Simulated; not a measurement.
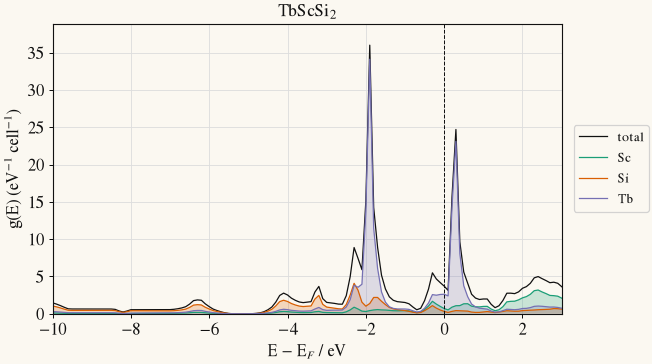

Density of states. Energies are counted from the Fermi level. The partial curves are projected on Löwdin-orthogonalised atomic shells.

System: TbScSi₂, space group Amm2, 4 atoms in the cell, TbScSi2 type.

```cif
data_structure
_symmetry_space_group_name_H-M 'Amm2'
_symmetry_Int_Tables_number 38
_cell_length_a 3.7921
_cell_length_b 4.1515
_cell_length_c 10.3090
_cell_angle_alpha 90.000
_cell_angle_beta 90.000
_cell_angle_gamma 90.000
_cell_volume 162.30
loop_
_atom_site_label
_atom_site_type_symbol
_atom_site_symmetry_multiplicity
_atom_site_Wyckoff_symbol
_atom_site_fract_x
_atom_site_fract_y
_atom_site_fract_z
_atom_site_occupancy
Sc1 Sc 2 a 0.00000 0.00000 0.13723 1
Si1 Si 2 b 0.50000 0.50000 0.07874 1
Si2 Si 2 a 0.00000 0.00000 0.42450 1
Tb1 Tb 2 b 0.50000 0.50000 0.35952 1
```

Computed with an electronic-structure code: DFT r2SCAN, scalar-relativistic, plane waves, PAW, no spin polarisation, 4×4×4 k mesh, Gaussian smearing of 0.05 eV.

> Metal or insulator, and how many states lie at the Fermi level?

It is a metal. The density of states at the Fermi level isn't well fixed here: it changes fast, and within 0.3 eV it runs from 3.1 to 25 per eV and cell.

> Where is the tallest peak in the window, and which states make it?

The tallest peak in the window is at −1.9 eV; by projected weight it is Tb (90 %).

The open f shell carries no moment in this run, so this isn't likely the ground state. Spin-orbit coupling is left out, which matters for Tb.

Run time: the r2SCAN single point behind this (4 atoms in its input) needed 29 s of wall time on 4 threads of Intel Xeon 6975P-C (Granite Rapids), with a peak memory of 0.69 GiB. Command: `dft run input.yaml --threads 4 --pin off --max-ram 8192MiB --backend cpu --events-out ev --progress --plain --runs-dir out`. The host was shared with other jobs. The program was a development build.
